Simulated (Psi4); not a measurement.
# NClO (nitrosyl chloride): SVWN5/cc-pVTZ

What is the vertical ionisation energy of NClO (nitrosyl chloride) at SVWN5/cc-pVTZ? 

The results are computed with Psi4 1.11.

21 further runs of the same task are left out: 21 that didn't finish.

**Measured values to compare with.**

From NIST CCCBDB, for the gas: dipole moment 1.9 D.

The results are compared with them further down.

**1. The system as given**

NClO: 3 atoms, total charge 0, spin state singlet. SMILES: `O=NCl`. The coordinates come from a PBE0-D4/def2-TZVP relaxation.

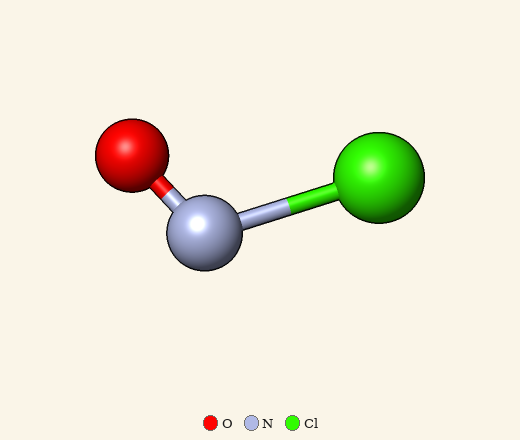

The structure, seen from a chosen angle (oxygen red, nitrogen light blue, chlorine green).

**2. Energy and gradient at SVWN5/cc-pVTZ**

calc.in

```
memory 2200 MB

molecule molecule1 {
  O
  N 1 1.126583
  Cl 2 1.943838 1 113.93011
  symmetry c1
}

set {
  basis cc-pVTZ
  puream true
  e_convergence 1e-09
  d_convergence 1e-08
  scf_type pk
  dft_radial_points 99
  dft_spherical_points 590
}

gradient('scf', dft_functional={"name": "SVWN5", "x_functionals": {"LDA_X": {}}, "c_functionals": {"LDA_C_VWN": {}}})
```

Run with:

```console
$ psi4 -n 1 calc.in calc.out
```

calc.out:

```text
[...]
  Running in c1 symmetry.
[...]
  Nuclear repulsion =   86.249460500242350
[...]
  Multiplicity = 1
[...]
  Nalpha       = 16
  Nbeta        = 16
[...]
    Number of basis functions: 94
[...]
   @RKS iter   1:  -587.68258144142146   -1.79742e-01   4.08627e-03 ADIIS/DIIS
[...]
   @RKS iter  12:  -587.73483290426611   -2.50111e-12   2.58998e-09 DIIS
[...]
    Orbital Energies [Eh]
    ---------------------
    Doubly Occupied:
       1A   -100.339726     2A    -18.772568     3A    -14.074593
       4A     -9.145886     5A     -7.005104     6A     -6.998805
       7A     -6.995701     8A     -1.213055     9A     -0.763154
      10A     -0.631208    11A     -0.527202    12A     -0.522436
      13A     -0.485726    14A     -0.296379    15A     -0.284312
      16A     -0.271644
[...]
  @RKS Final Energy:  -587.73483290426611
   => Energetics <=
    Nuclear Repulsion Energy =             86.2494605002423498
    One-Electron Energy =                -983.4076798810604032
    Two-Electron Energy =                 350.4912987690215687
    DFT Exchange-Correlation Energy =     -41.0679122924696003
    Empirical Dispersion Energy =           0.0000000000000000
    VV10 Nonlocal Energy =                  0.0000000000000000
    Total Energy =                       -587.7348329042661135
[...]
 Multipole Moments:
 ------------------------------------------------------------------------------------
     Multipole            Electronic (a.u.)      Nuclear  (a.u.)        Total (a.u.)
 ------------------------------------------------------------------------------------
 L = 1.  Multiply by 2.5417464519 to convert [e a0] to [Debye]
 Dipole X            :          0.2789623           -0.7528396           -0.4738773
 Dipole Y            :         -0.1904987            0.5928822            0.4023835
 Dipole Z            :         -0.0000000            0.0000000           -0.0000000
 Magnitude           :                                                    0.6216689
[...]
  -Total Gradient:
     Atom            X                  Y                   Z
    ------   -----------------  -----------------  -----------------
       1        0.001442611384    -0.021885797302    -0.000000000000
       2        0.001732276754     0.019556750813    -0.000000000000
       3       -0.003172823523     0.002325496474    -0.000000000000
[...]
```

It took 17 s on 1 thread of Intel Xeon Platinum 8488C (Sapphire Rapids), shared host; peak memory 0.66 GiB.

**3. The doublet cation: the energy at USVWN5/cc-pVTZ**

calc.py

```python
import psi4

psi4.set_memory('2200 MB')
psi4.set_num_threads(1)
psi4.set_output_file('output.dat', False)

geom = psi4.geometry("""
1 2
O      1.000080    -0.338330     0.513880
N      0.052050    -0.599550    -0.035840
Cl    -1.052130     0.937900    -0.478040
symmetry c1
""")

psi4.set_options({
    'basis': 'cc-pVTZ',
    'reference': 'uks',
    'puream': True,
    'e_convergence': 1e-09,
    'd_convergence': 1e-08,
    'scf_type': 'pk',
    'dft_radial_points': 99,
    'dft_spherical_points': 590,
    'maxiter': 100,
})

e_tot, wfn = psi4.energy("scf", dft_functional={"name": "SVWN5", "x_functionals": {"LDA_X": {}}, "c_functionals": {"LDA_C_VWN": {}}}, molecule=geom, return_wfn=True)
psi4.oeprop(wfn, "LOWDIN_CHARGES", "DIPOLE", "MAYER_INDICES")
print(f'scf energy: {e_tot:.10f} Eh')
for k, v in sorted(psi4.core.scalar_variables().items()):
    print(f'{k:45s} {v:18.10f}')
```

Run with:

```console
$ python calc.py
```

output.dat:

```text
[...]
  Running in c1 symmetry.
[...]
  Nuclear repulsion =   86.249462462367376
[...]
  Multiplicity = 2
[...]
  Nalpha       = 16
  Nbeta        = 15
[...]
    Number of basis functions: 94
[...]
   @UKS iter   1:  -587.29516060589697    2.07679e-01   2.39434e-03 DIIS/ADIIS
[...]
   @UKS iter  16:  -587.31439612983183   -7.95808e-13   4.81810e-09 DIIS
[...]
   @S^2 Observed:                7.528789321E-01
[...]
    Orbital Energies [Eh]
    ---------------------
    Alpha Occupied:
       1A   -100.698762     2A    -19.110344     3A    -14.411685
       4A     -9.498516     5A     -7.367361     6A     -7.347335
       7A     -7.346739     8A     -1.529350     9A     -1.094183
      10A     -0.941192    11A     -0.840943    12A     -0.829993
      13A     -0.801797    14A     -0.607916    15A     -0.602096
      16A     -0.595543
    Alpha Virtual:
      17A     -0.488602    18A     -0.432694    19A     -0.088747
      20A      0.022857    21A      0.032199    22A      0.062503
      23A      0.066741    24A      0.077992    25A      0.092585
[...]
  @UKS Final Energy:  -587.31439612983183
   => Energetics <=
    Nuclear Repulsion Energy =             86.2494624623673758
    One-Electron Energy =                -973.0047616653059777
    Two-Electron Energy =                 340.1133886147945304
    DFT Exchange-Correlation Energy =     -40.6724855416876707
    Empirical Dispersion Energy =           0.0000000000000000
    VV10 Nonlocal Energy =                  0.0000000000000000
    Total Energy =                       -587.3143961298318345
[...]
 Multipole Moments:
 ------------------------------------------------------------------------------------
     Multipole            Electronic (a.u.)      Nuclear  (a.u.)        Total (a.u.)
 ------------------------------------------------------------------------------------
 L = 1.  Multiply by 2.5417464519 to convert [e a0] to [Debye]
 Dipole X            :         -0.4115474            0.7519124            0.3403650
 Dipole Y            :          0.3095753           -0.5940577           -0.2844824
 Dipole Z            :         -0.0000000            0.0000000           -0.0000000
 Magnitude           :                                                    0.4435973
[...]
```

Standard output:

```text
scf energy: -587.3143961298 Eh
CURRENT ENERGY                                   -587.3143961298
CURRENT REFERENCE ENERGY                         -587.3143961298
DD SOLVATION ENERGY                                 0.0000000000
DFT FUNCTIONAL TOTAL ENERGY                      -587.3143961298
DFT TOTAL ENERGY                                 -587.3143961298
DFT VV10 ENERGY                                     0.0000000000
DFT XC ENERGY                                     -40.6724855417
GRID ELECTRONS ALPHA                               15.9999999528
GRID ELECTRONS BETA                                14.9999999583
GRID ELECTRONS TOTAL                               30.9999999112
NUCLEAR REPULSION ENERGY                           86.2494624624
ONE-ELECTRON ENERGY                              -973.0047616653
PCM POLARIZATION ENERGY                             0.0000000000
PE ENERGY                                           0.0000000000
SCF ITERATION ENERGY                             -587.3143961298
SCF ITERATIONS                                     16.0000000000
SCF TOTAL ENERGY                                 -587.3143961298
TWO-ELECTRON ENERGY                               340.1133886148
XC GRID RADIAL POINTS                              99.0000000000
XC GRID SPHERICAL POINTS                          590.0000000000
XC GRID TOTAL POINTS                           164310.0000000000
```

Run time: 12 s. Hardware: 1 thread of Intel Xeon Platinum 8488C (Sapphire Rapids), shared host; peak memory 0.66 GiB.

**4. What came out**

At SVWN5/cc-pVTZ:

```
                                          quantity          value
                        singlet NClO: total energy  -587.73483 Eh
                       singlet NClO: dipole moment         1.58 D
                         singlet NClO: HOMO energy       -7.39 eV
                         singlet NClO: LUMO energy       -4.96 eV
                       singlet NClO: HOMO–LUMO gap        2.43 eV
            singlet NClO: largest force on an atom     1.128 eV/Å
                      doublet cation: total energy  -587.31440 Eh
doublet cation: HOMO energy (highest over α and β)      -15.83 eV
 doublet cation: LUMO energy (lowest over α and β)      -15.52 eV
                              doublet cation: ⟨S²⟩          0.753
vertical ionisation energy (to the doublet cation)      11.441 eV
```

In words: Removing an electron at fixed nuclei costs 11.44 eV (1104 kJ/mol). The largest force (singlet NClO) is 1.13 eV/Å: the shape isn't a stationary point for this species at this level. −ε(HOMO) before ionisation, 7.39 eV, is 4.05 eV below this ionisation energy. At SVWN5/cc-pVTZ: The measured dipole moment is 1.90 D (NIST CCCBDB); the computed value is 0.32 D (17 %) too low.
